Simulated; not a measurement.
# Atoms in NaC

NaC in the orthorhombic space group Immm, with a = 4.174 Å, b = 5.431 Å and c = 6.371 Å. The picture shows the structure after relaxing cell and atoms with PBE.

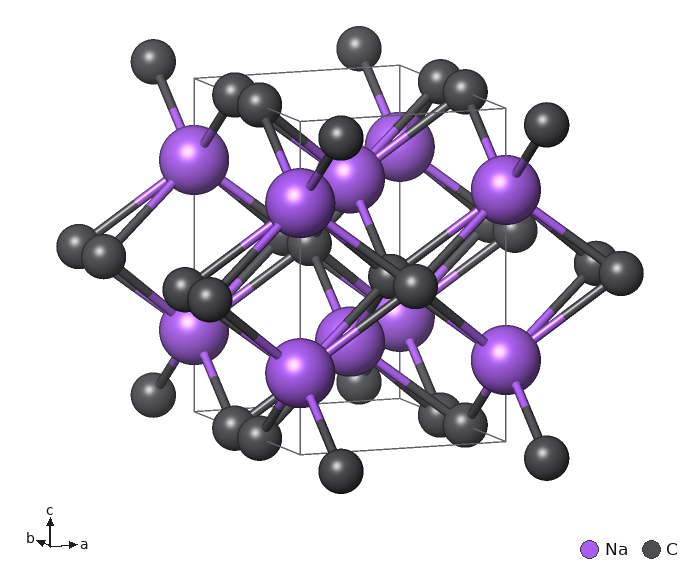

Thin lines mark the conventional cell. Atoms beyond the cell are drawn where they complete the neighbours of those inside.

Each Na has six C neighbours, 2.60–2.72 Å away. Each C is bound to one C and six Na. Taken together, the bonds run through the whole crystal in three dimensions.

The conventional cell holds 4 formula units in 144.4 Å³, which makes a density of 1.61 g/cm³.

The run (cell relaxation, PBE, NaC, 4 atoms, k-mesh 8×8×8, cutoff 420 eV) took 10 s on 2 threads of Arm Neoverse V2, shared host.
